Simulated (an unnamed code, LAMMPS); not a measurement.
# Settings and their price: Zn2+ PF6- in diethyl carbonate and dimethoxyethane at 400 K (128 atoms)

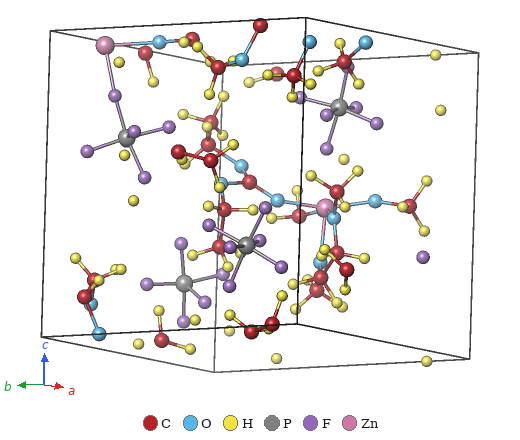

The cell (carbon red, oxygen blue, hydrogen yellow, phosphorus grey, fluorine purple, zinc pink). Bonds to atoms that aren't drawn are left out. Some periodic images of atoms are drawn too.

Density of this cell: 1.42 g/cm³. The cell holds 128 atoms: 25 C, 13 O, 60 H, 4 P, 24 F and 2 Zn. Its edges and angles: a = 11.437 Å, b = 11.437 Å, c = 11.437 Å, α = 90.0°, β = 90.0°, γ = 90.0°. 1 diethyl carbonate, 5 dimethoxyethane, 2 Zn2+, 4 PF6- placed at random, at 1.42 g/cm³; overlaps pushed apart, then 10 ps at 550 K with stiff harmonic cages for PF6 and BF4 with UFF radii; divalent ions of Li, Roberts, Chakravorty and Merz (J. Chem. Theory Comput. 9, 2733 (2013)); MMFF94 bonds, angles, torsions, charges and radii (Halgren, J. Comput. Chem. 17, 490 (1996)) in harmonic and 12-6 forms; charges of ions scaled by 0.8. Snapshot after 30 ps at 400 K and fixed volume.

Geometry: as in the input.

Reference run: Kohn-Sham DFT, PBE+D3(BJ), PAW (set soft_2), plane waves (unnamed code), cutoff 420 eV, Γ point, fixed occupations.

* r.m.s. force component: 1.133 eV/Å
* pressure: 3.876 GPa
* gap (highest filled to lowest empty level): 4.072 eV
* SCF cycles: 10
* time: 22 s on 4 threads of Arm Neoverse V2, shared host

Variants, in no order:
A. support functions low
B. dispersion D3(BJ)+ATM
C. functional r2SCAN+D3(BJ) (500 eV)

Q: Order the variants from the smallest to the largest r.m.s. change of the forces.

B, A, C.

```csv
variant,"Δ force, r.m.s. (meV/Å)",share of r.m.s. force (%)
B. dispersion D3(BJ)+ATM,0.298,0.0263
A. support functions low,5.33,0.470
C. functional r2SCAN+D3(BJ) (500 eV),200,17.7
```

[Logs are printed without paths, hosts, clocks, repeated set-up lines and the standing remarks that a program may print on its own settings, such as how far it seeks lower states.]

[Hosts, paths, dates, database ids (printed as entryN), source tags and the programs' standing remarks are cut or masked in the printed files.]

[The MMFF94 radii named for the starting cell were scaled by 0.96; in molecules described by MMFF94, hydrogen bound to N, O or S took a small fixed 12-6 site in their place.]
